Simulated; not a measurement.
# Co (P6_3/mmc): all-electron LAPW single point

Wanted for Co (P6_3/mmc): an all-electron LAPW single point.

Program: an electronic-structure code, driven from Python. Level of theory: DFT LDA, all-electron LAPW. These are calculated values, not measurements.

## 1. The structure

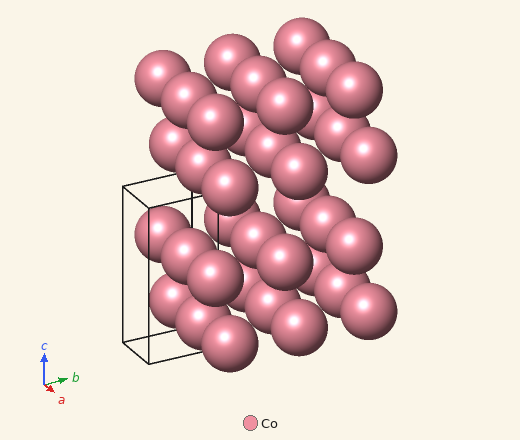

The structure that the script starts from, seen slightly off an axis (cobalt pink). 3×3×2 cells are drawn. Atoms on cell faces are repeated.

The script holds or builds the structure itself.

## 2. Script

Input file lapw.py:

```python
'''All-electron LAPW single point of Co.'''

from collections import Counter
import json

import dft as az

FUNCTIONAL = 'lda'
FILLING = 'fermi_dirac'
K_SPACING = 0.19


def main() -> None:
    structure = (
        az.Lattice.from_parameters(2.5074, 2.5074, 4.0699, alpha=90.0, beta=90.0, gamma=120.0)
        .atom('Co', (1 / 3, 2 / 3, 0.25))
        .atom('Co', (2 / 3, 1 / 3, 0.75))
        .moments(Co=1.8)
    )

    base = (
        structure.calculation()
        .spin('collinear')
        .functional(FUNCTIONAL)
        .occupations(FILLING)
        .kpoints(spacing=K_SPACING)
        .pseudopotentials('all_electron', lapw=True)
    )
    outcome = base.run(events_out='events.ndjson')
    r = outcome.report
    with open('events.ndjson') as stream:
        kinds = Counter(json.loads(line)['event'] for line in stream)
    print('events:', {kind: kinds[kind] for kind in ('scf_iter', 'scf_done', 'notice', 'finished')})

    print('%-22s %14.5f eV' % ('F = E - TS', r['free_energy_ev']))
    print('%-22s %14.5f eV' % ('E', r['internal_energy_ev']))
    print('%-22s %14.5f eV' % ('Harris-Foulkes', r['harris_foulkes_ev']))
    print('%-22s %14.5f eV' % ('Fermi level', r['fermi_energy_ev']))

    print(f'net moment {r["magnetization_mub"]:.3f} muB, absolute {r["absolute_magnetization_mub"]:.3f} muB')
    for index, (site, m) in enumerate(zip(outcome.lattice.sites, r['site_moments_mub'])):
        print(f'  {index:2d} {site.symbol:2s} {m:7.3f}')

    errors = r['lapw_basis_errors']
    print(f'estimated basis error {1000 * errors["total_ev_per_atom"]:.3f} meV/atom, target {1000 * errors["basis_error_target_ev_per_atom"]:.3f}')
    for sphere in errors['spheres']:
        print(f'  {sphere["species"]:2s} muffin-tin radius {sphere["muffin_tin_radius_ang"]:.3f} A, core shells {sphere["core_shells"]}')


if __name__ == '__main__':
    main()
```

## 3. The run

Launch:

```console
$ python lapw.py
```

The log of the run:

```text
events: {'scf_iter': 7, 'scf_done': 1, 'notice': 2, 'finished': 1}
F = E - TS               -75708.46200 eV
E                        -75708.39620 eV
Harris-Foulkes           -75708.46200 eV
Fermi level                  18.14845 eV
net moment 3.154 muB, absolute 3.385 muB
   0 Co   1.617
   1 Co   1.617
estimated basis error 0.054 meV/atom, target 0.250
  Co muffin-tin radius 1.249 A, core shells 3
```

It took 77 s on 1 thread of Arm Neoverse V1, shared host; peak memory 0.91 GiB.

## 4. The run's own record

The report of the run holds:

| item | value |
| --- | --- |
| SCF cycles in all | 7 |
| k-points solved | 150 |
| plane waves | 313 |
| bands | 23 |
| valence electrons | 34 |
| free energy (eV) | -75708.46200 |
| Fermi level (eV) | 18.148 |

## 5. Again, from the shell

The engine's input of that run, saved to a file, gives the whole log.

Input file input.yaml:

```yaml
crystal:
  lattice: { a: 2.5074, b: 2.5074, c: 4.0699, alpha: 90.0, beta: 90.0, gamma: 120.0 }
  atoms:
    - { symbol: Co, position: [0.3333333333333, 0.6666666666667, 0.25] }
    - { symbol: Co, position: [0.6666666666667, 0.3333333333333, 0.75] }
kpoints:
  mp_grid: { kspacing: 0.19 }
hamiltonian:
  xc: lda
  pseudopotentials: { kind: all_electron, lapw: {} }
magnetization:
  spin_polarized: true
  per_species: { Co: 1.8 }
scf:
  occupations: { method: fermi_dirac }
```

Launch:

```console
$ dft run input.yaml --threads 1 --pin off --max-ram 3072MiB --backend cpu --events-out ev --progress --plain --runs-dir out
```

The log of the run, cut to the lines that bear on the results:

```text
Warning: RAYON_NUM_THREADS=1 ignored (pool sized by the plan → 1); use --threads N
LAPW: plane waves up to 9.636 Å⁻¹, error target 2.5e-4 eV per atom; small_component_spin mean_spin; Co in spheres of 1.249 Å, 17 of its electrons in bands, Dirac shells [] (how accurate: hamiltonian.pseudopotentials.lapw.basis_error, Limitations)
[...]
Pseudopotentials: kind: all_electron
Pseudopotential: Co, LAPW, valence charge 17, lapw/all_electron/scalar/gaussian/Co, Koelling and Harmon's equation, gaussian nucleus
Functional definition: SPW92
[...]
Crystal: 2 atoms, lattice volume = 22.160 Å³
Basis set: ecut = 353.7630299848869 eV, 313 PW (Γ), exchange–correlation at level 2
Bands: 23, of which v1, the nominal top of the filled ones, is band 17 counted from 1 (16 counted from 0)
Symmetry: 24 space group operations
Space group: P63/mmc (ITA 194), of the structure as read, at distance tolerance 2.8e-5 Å
Magnetic group: BNS 194.263 (UNI 1493), of the structure as read, at distance tolerance 2.8e-5 Å
k-points: 150 of 2304
[...]
Starting moments: Σ|m| = 3.6 μB on 2 of 2 sites
[...]
SCF iter   1: F=—  HF=-75708.376327 eV  |F-HF|=—  |Δ(HF+E_count)|=         —  Δρ=1.09e-2 (↑9.83e-3 ↓1.09e-2)  dr2=9.49e-3  dr2_m=1.88e-2  M=3.181 μB ∫|m|=3.282 μB  β_m=0.30  ethr=2.77e-5  ⟨swp⟩=3.4  Hψ=53397  notcnv=0
[...]
SCF iter   7: F=-75708.462000 eV  HF=-75708.462000 eV  |F-HF|=2.11e-9  |Δ(HF+E_count)|=   2.63e-8  Δρ=1.09e-6 (↑1.09e-6 ↓6.02e-7)  dr2=1.32e-10  dr2_m=1.01e-10  M=3.154 μB ∫|m|=3.385 μB  ethr=4.29e-12  ⟨swp⟩=3.0  Hψ=21770  notcnv=0
[...]
SCF converged after 7 iterations
Magnetization: 3.1538 μB (18.5769 up, 15.4231 down)
Absolute magnetization: 3.3847 μB (∫|ρ↑−ρ↓|)
Spin contamination: 0.0397 ħ² per cell (⟨S²⟩ above its minimum at these occupations)
Per-site moments (μB) at R_I (Å): [(1.616751486549802, 1.2486699160137953), (1.616751486549802, 1.2486699160137953)]
Free energy (F): -75708.462000 eV
[...]
E sigma→0 (E₀):  -75708.429102 eV
Entropy (-TS):   -0.065796 eV (-32.898 meV/atom)
Fermi energy:    18.148449 eV
[...]
```

Run time: 77 s. Hardware: 1 thread of Arm Neoverse V1, shared host; peak memory 0.83 GiB.

Script and command line differ by 0.000 meV in the energy.

## 6. Summary of results

| quantity | value |
| --- | --- |
| free energy | -75708.4620 eV (-37854.2310 eV/atom) |
| gap on the mesh | none |
| moment, net / absolute | 3.15 / 3.38 μB per cell |

The mesh shows no gap. Caveats:
- All-electron totals depend on functional, relativistic treatment and basis; only differences at equal settings carry meaning.
- Only differences from the Fermi energy are physical; the zero of the scale is a convention.
